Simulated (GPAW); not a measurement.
# Electron bands of CsH with and without spin–orbit coupling

CsH in the cubic space group Fm3̄m; a = 6.376 Å. Bands by LDA in GPAW; spin–orbit coupling was added to the finished states, not iterated to self-consistency. Each panel has its zero at its own valence-band top.

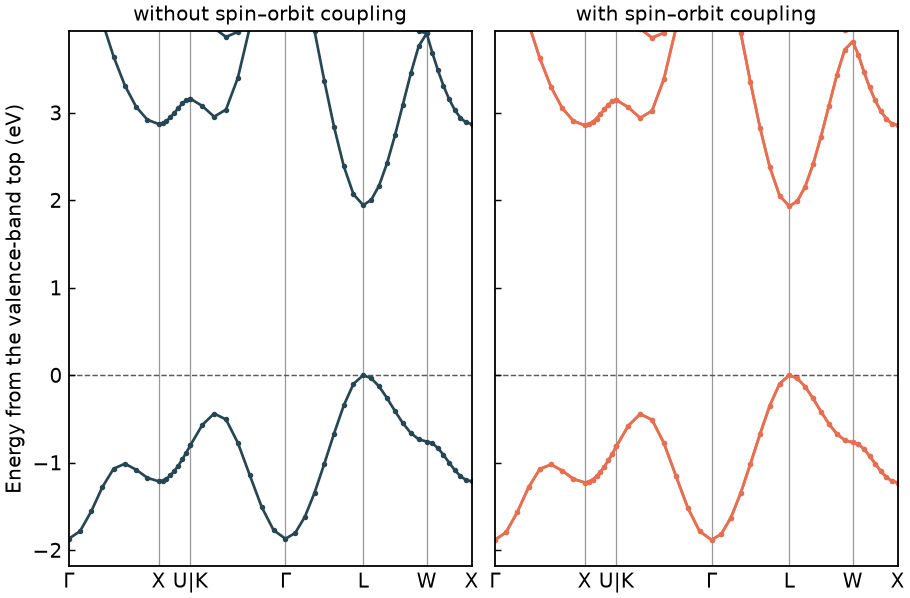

With spin–orbit coupling the gap on this path goes from 1.95 to 1.93 eV.

Unless a measurement is named, the values are calculated.

Wall times in the study that this comes from, which may hold more runs than are used here (GPAW, LDA, CsH, 2 atoms, cutoff 600 eV), all on 4 MPI ranks of Arm Neoverse V2, shared host:

| run | k-mesh | wall time |
| --- | --- | --- |
| SCF | 6×6×6 | 4.4 s |
| bands | – | 7.2 s |

Each time is that of one step. Some steps read the files of earlier runs, which need not all be listed here.
